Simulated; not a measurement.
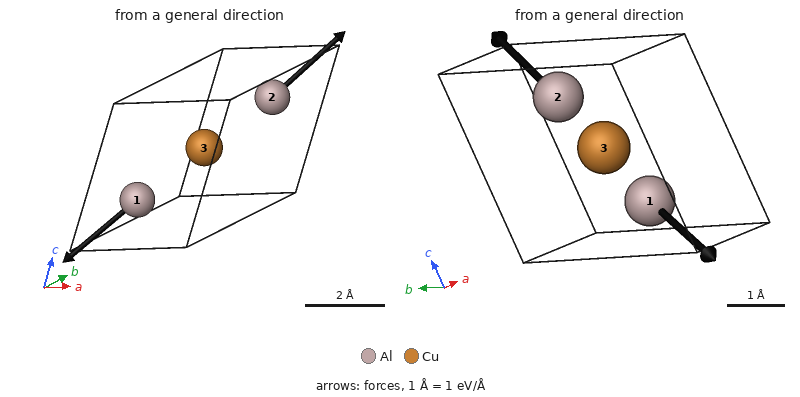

The figure gives a spheres-only picture of the atoms, viewed from two general directions. Lines trace the edges of the cell (the run's own, in a reduced setting). The arrows are the computed forces on the atoms.

System: Al2Cu. Results below were computed with DFT PBEsol, scalar-relativistic, plane waves, PAW; the settings were a cutoff energy of 420 eV, k-points about 0.20 Å⁻¹ apart, Gaussian smearing of 0.15 eV, no spin polarisation.

### Is this an equilibrium geometry?

No. The atoms still feel forces of up to about 2.1 eV/Å, far above a usual threshold of 0.01 to 0.03 eV/Å.

### Where is the maximum force, and how large is it?

Al1 and Al2, about 2.1 eV/Å.

Origin of the cell: a structure listed in the Materials Project. The cell was then strained or its atoms displaced on purpose. It was run through an electronic-structure code as a DFT input.

Run time: the PBEsol single point behind this (3 atoms in its input) took 96 s on one thread of Arm Neoverse N1, with a peak memory of 0.9 GiB. The host was shared, so the time is rough. The program was a development build.
